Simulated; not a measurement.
# Neighbours in Sr, shell by shell

Sr (space group Fm3̄m, No. 225), a = 5.792 Å. The picture shows the structure after relaxing cell and atoms with LDA.

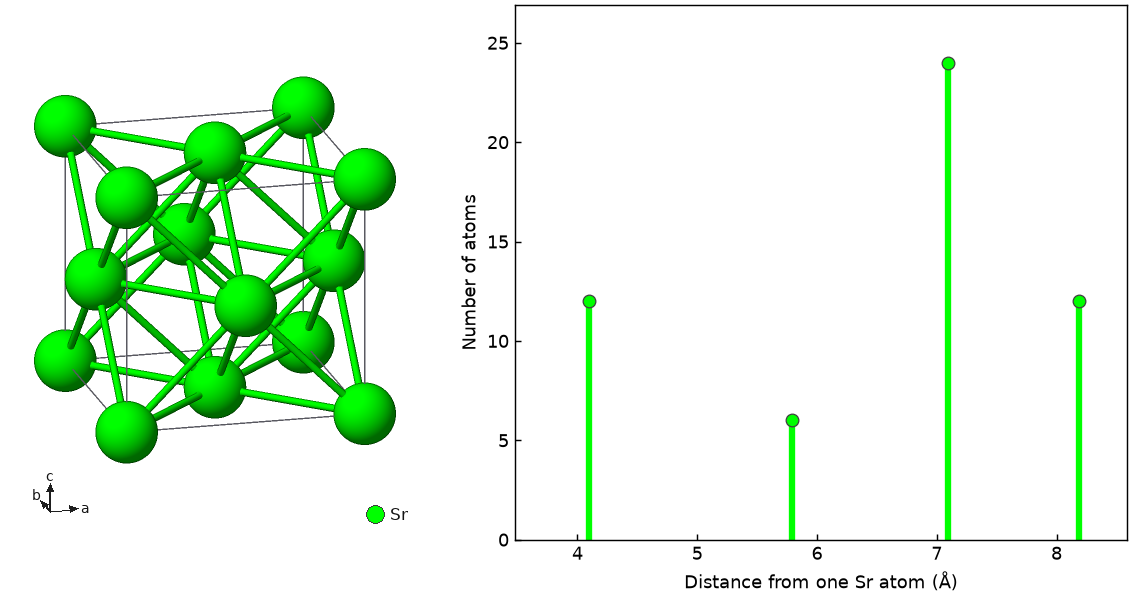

Counting outward from one Sr, the atoms come in shells: 12 Sr at 4.10 Å, 6 Sr at 5.79 Å, 24 Sr at 7.09 Å and 12 Sr at 8.19 Å. Twelve nearest neighbours, six at √2 and 24 at √3 times their distance mark a face-centred cubic lattice. A pair distribution function has its peaks at these distances, each broadened by the atoms' motion.

| distance (Å) | element | atoms |
| --- | --- | --- |
| 4.095 | Sr | 12 |
| 5.792 | Sr | 6 |
| 7.093 | Sr | 24 |
| 8.191 | Sr | 12 |

Run time: 6.5 s on 4 threads of Arm Neoverse V1, shared host (cell relaxation, LDA, Sr, 1 atom, k-mesh 16×16×16, cutoff 420 eV).
